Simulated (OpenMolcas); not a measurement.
**Run report: V⁴⁺, multiconfigurational calculation**

V⁴⁺, among 3 point charges of −1.5 e at 2.05 Å, trigonal planar (D3h), whose field is part of the energies. Computed at this level: state-averaged CASSCF, active space 1 electron in the shell 3d, basis ANO-RCC-VTZP, DKH2 scalar Hamiltonian, spin-orbit coupling by RASSI with atomic mean-field integrals (OpenMolcas).

### Key numbers

- outcome: converged
- energy of the lowest spin-free term: −949.35744 hartree
- energy of the lowest spin-orbit level: −949.35785 hartree
- largest spread among components of a term: 0.0 cm⁻¹
- hardware: 1 thread of Arm Neoverse V2, 24 GiB of memory available, shared host
- wall time: 1.8 s

### Remarks

Limits: point charges lack covalency, field too small at true ligand charges.

### Input file
```
&GATEWAY
Coord
1

V 0.0 0.0 0.0
Basis=ANO-RCC-VTZP
Group=NoSym
NoMove
AngMom=0.0 0.0 0.0
AMFI
XField
3 Angstrom 0
2.050000 0.000000 0.000000 -1.500000
-1.025000 1.775352 0.000000 -1.500000
-1.025000 -1.775352 0.000000 -1.500000
&SEWARD
&RASSCF
FileOrb=start.orb
Symmetry=1
Spin=2
nActEl=1 0 0
Inactive=9
Ras2=5
CIRoot=5 5 1
SDav=5
CIMx=300
Iter=120 100
PrWF=0.3
OrbListing=Nothing
MaxOrb=0
>>> COPY $Project.JobIph JOB001
&RASSI
NrOfJobIphs=1 5
1 2 3 4 5
IphNames
JOB001
EJob
SpinOrbit
DIPRint=1.0
SOCoupling=1000.0
Subsets=2
Property=9
'ANGMOM' 1 'ANGMOM' 2 'ANGMOM' 3 'MLTPL  1' 1 'MLTPL  1' 2 'MLTPL  1' 3
'AMFI' 1 'AMFI' 2 'AMFI' 3
SOProperty=3
'ANGMOM' 1 'ANGMOM' 2 'ANGMOM' 3
```

The file start.orb holds starting orbitals from an earlier step. A driver script formed the levels outside the program, from RASSI's spin-orbit matrix and the active-space energies, averaged over the components of each term or state.

Command:
```bash
OMP_NUM_THREADS=1 MOLCAS_MEM=1689 MOLCAS_PROJECT=a pymolcas a.inp > a.log  # once for each step of the input, in one work folder
```

### The program's output (extracts)
```
--- SEWARD ---
Basis set label: V.ANO-RCC...6S5P3D2F1G.

      Electronic valence basis set:
      ------------------
      Associated Effective Charge  23.000000 au
      Associated Actual Charge     23.000000 au
      Nuclear Model: Point charge

      Shell  nPrim  nBasis  Cartesian Spherical Contaminant
         s      21       6        X
         p      15       5        X
         d      10       3                 X
         f       6       2                 X
         g       4       1                 X
                  Relativistic Douglas-Kroll-Hess integrals:
                    - DKH order of Hamiltonian: 2
                    - DKH order of Properties : 0
                  Atomic mean-field integrals
--- RASSCF ---
Wave function specifications:
      -----------------------------

      Number of closed shell electrons          18
      Number of electrons in active shells       1
      Max number of holes in RAS1 space          0
      Max nr of electrons in RAS3 space          0
      Number of inactive orbitals                9
      Number of active orbitals                  5
      Number of secondary orbitals              45
      Spin quantum number                      0.5
      State symmetry                             1
Orbital specifications:
      -----------------------

      Symmetry species                           1
                                                 a
      Frozen orbitals                            0
      Inactive orbitals                          9
      Active orbitals                            5
      RAS1 orbitals                              0
      RAS2 orbitals                              5
      RAS3 orbitals                              0
      Secondary orbitals                        45
      Deleted orbitals                           0
      Number of basis functions                 59
      Number of CSFs                             5
      Number of root(s) required                 5
      Iter CI   SX   CI       RASSCF       Energy    max ROT     max BLB   max BLB  Level Ln srch  Step   QN
          iter iter root      energy       change     param      element    value   shift minimum  type update
 Nr of preliminary CI iterations:   1
        1   1   11    0  -949.05570916    0.00E+00  -3.31E-01*   8  22 1 -5.40E-01*  0.00   0.00    SX    NO
        2   1   11    0  -949.33642061   -2.81E-01* -6.01E-02    9  23 1  1.08E-01*  0.06   0.00    SX    NO
        3   1   10    0  -949.34361303   -7.19E-03* -3.81E-02    8  22 1 -2.10E-02*  0.01   0.00    SX    NO
        4   1   10    0  -949.34416883   -5.56E-04* -2.74E-02    9  23 1  7.37E-03*  0.03   0.00    SX    NO
        5   1   10    0  -949.34427692   -1.08E-04* -1.06E-02    8  22 1 -2.61E-03*  0.02   0.60    LS   YES
        6   1    9    0  -949.34436839   -9.15E-05* -5.64E-03    9  23 1  1.40E-03*  0.02   1.04    QN   YES
        7   1    9    0  -949.34437052   -2.13E-06* -2.27E-03    8  22 1 -4.53E-04*  0.02   0.62    QN   YES
        8   1    7    0  -949.34437187   -1.35E-06*  2.27E-04    8  22 1 -9.49E-05   0.02   0.97    QN   YES
        9   1    7    0  -949.34437189   -1.51E-08*  1.15E-04    9  23 1  4.26E-05   0.02   0.69    QN   YES
       10   1    5    0  -949.34437189   -4.67E-09   2.27E-05    7  14 1  9.78E-06   0.02   0.96    QN   YES
      Convergence after 10 iterations
       11   1    5    0  -949.34437189   -1.71E-10   2.27E-05    7  21 1 -4.39E-06   0.02   0.96    QN   YES
      Natural orbitals and occupation numbers for root  1
      sym 1:   0.000000   0.000000   1.000000   0.000000   0.000000
      Natural orbitals and occupation numbers for root  2
      sym 1:   0.000000   0.000000   0.000000   1.000000   0.000000
      Natural orbitals and occupation numbers for root  3
      sym 1:   0.000000   1.000000   0.000000   0.000000   0.000000
::    RASSCF root number  1 Total energy:   -949.35744159
::    RASSCF root number  2 Total energy:   -949.35290117
::    RASSCF root number  3 Total energy:   -949.35290117
::    RASSCF root number  4 Total energy:   -949.32930776
::    RASSCF root number  5 Total energy:   -949.32930776
--- RASSI ---
SPIN-FREE ENERGIES:
  (Shifted by EMIN (a.u.) =       -949.3574415942)

 SF State       Relative EMIN(au)   Rel lowest level(eV)    D:o, cm**(-1)      L_eff

     1             0.0000000000        0.0000000000              0.0000         2.0
     2             0.0045404207        0.1235511407            996.5072         2.0
     3             0.0045404207        0.1235511407            996.5072         2.0
     4             0.0281338335        0.7655606108           6174.6627         2.0
     5             0.0281338342        0.7655606293           6174.6629         2.0
     Dipole printing threshold changed to   1.00000000E+00

++ Dipole transition strengths (spin-free states):
   -----------------------------------------------
     for osc. strength at least  1.00000000E+00

  ( Max oscillator strength is only    9.6255293927124363E-007 )
--
Eigenvalues of complex Hamiltonian:
   -----------------------------------
  (Shifted by EMIN (a.u.) =       -949.3574415942)

 SO State       Relative EMIN(au)   Rel lowest level(eV)    D:o, cm**(-1)     J-value

     1            -0.0004114679        0.0000000000              0.0000         1.8
     2            -0.0004114679        0.0000000000              0.0000         1.8
     3             0.0044011777        0.1309587582           1056.2536         2.2
     4             0.0044011777        0.1309587582           1056.2536         2.2
     5             0.0050345672        0.1481941656           1195.2666         1.9
     6             0.0050345672        0.1481941656           1195.2666         1.9
     7             0.0270636308        0.7476355234           6030.0872         1.2
     8             0.0270636308        0.7476355234           6030.0872         1.2
     9             0.0292606014        0.8074181405           6512.2665         1.2
    10             0.0292606014        0.8074181405           6512.2665         1.2
Weights of the five most important spin-orbit-free states for each spin-orbit state.

 SO State  Total energy (au)           Spin-free states, spin, and weights
 -------------------------------------------------------------------------------------------------------
    1        -0.000411       1 0.5  0.9145    2 0.5  0.0427    3 0.5  0.0427    5 0.5  0.0000    4 0.5  0.0000
    2        -0.000411       1 0.5  0.9145    2 0.5  0.0427    3 0.5  0.0427    5 0.5  0.0000    4 0.5  0.0000
    3         0.004401       3 0.5  0.4573    2 0.5  0.4573    1 0.5  0.0855    4 0.5  0.0000    5 0.5  0.0000
    4         0.004401       3 0.5  0.4573    2 0.5  0.4573    1 0.5  0.0855    4 0.5  0.0000    5 0.5  0.0000
    5         0.005035       2 0.5  0.4987    3 0.5  0.4987    4 0.5  0.0013    5 0.5  0.0013    1 0.5  0.0000
    6         0.005035       2 0.5  0.4987    3 0.5  0.4987    4 0.5  0.0013    5 0.5  0.0013    1 0.5  0.0000
    7         0.027064       4 0.5  0.4987    5 0.5  0.4987    3 0.5  0.0013    2 0.5  0.0013    1 0.5  0.0000
    8         0.027064       4 0.5  0.4987    5 0.5  0.4987    3 0.5  0.0013    2 0.5  0.0013    1 0.5  0.0000
    9         0.029261       5 0.5  0.5000    4 0.5  0.5000    2 0.5  0.0000    3 0.5  0.0000    1 0.5  0.0000
   10         0.029261       5 0.5  0.5000    4 0.5  0.5000    2 0.5  0.0000    3 0.5  0.0000    1 0.5  0.0000
 -------------------------------------------------------------------------------------------------------
```

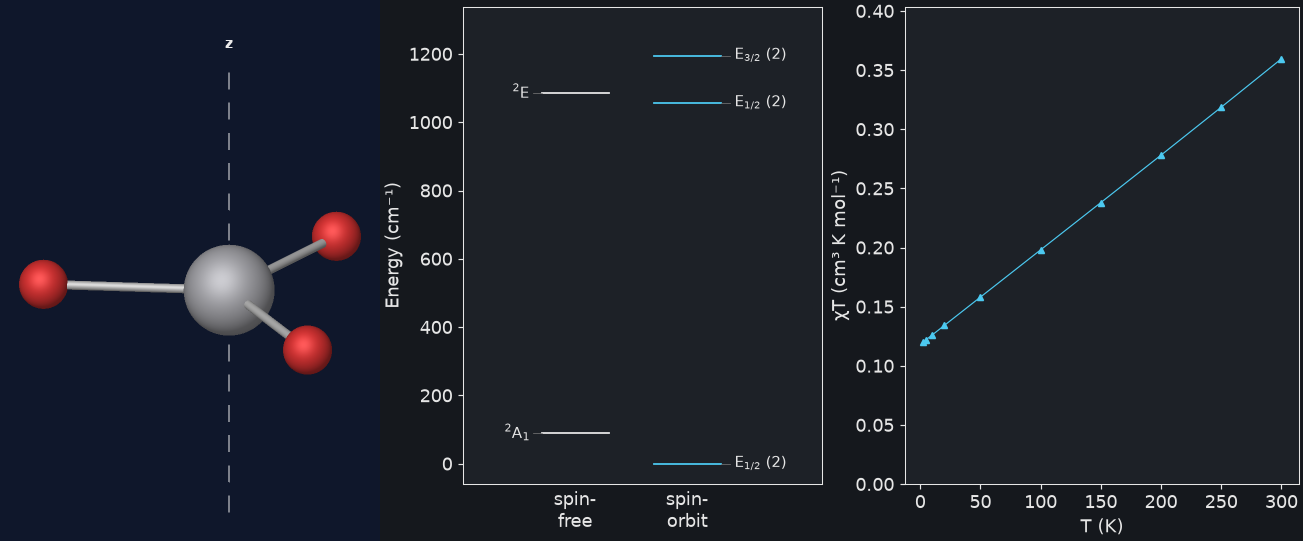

**Figure 1.** V⁴⁺ (3d) among 3 point charges of −1.5 e at 2.05 Å, arranged as: trigonal planar (D3h), with its levels and susceptibility. Labels give the representation in O, Td, D4 or D3 as the site allows (double group for half-integer spin) where it could be assigned and, in brackets, the degeneracy; spin-free states, where drawn, share the zero of the spin-orbit levels. Powder susceptibility by Van Vleck's formula. The ground level is E₁/₂, a Kramers doublet, 100 % from states of spin multiplicity 2. Its principal g values are 0.46, 0.46 and 1.83, easy-axis. The next level lies at 1,060 cm⁻¹ (E₁/₂). The lowest spin-free state is ²A₁, from the free-ion D term; of the same spin there follows at 997 cm⁻¹ (²E) above it. χT is 0.120 cm³ K mol⁻¹ at 2 K and 0.360 at 300 K, an effective moment of 1.70 μB.
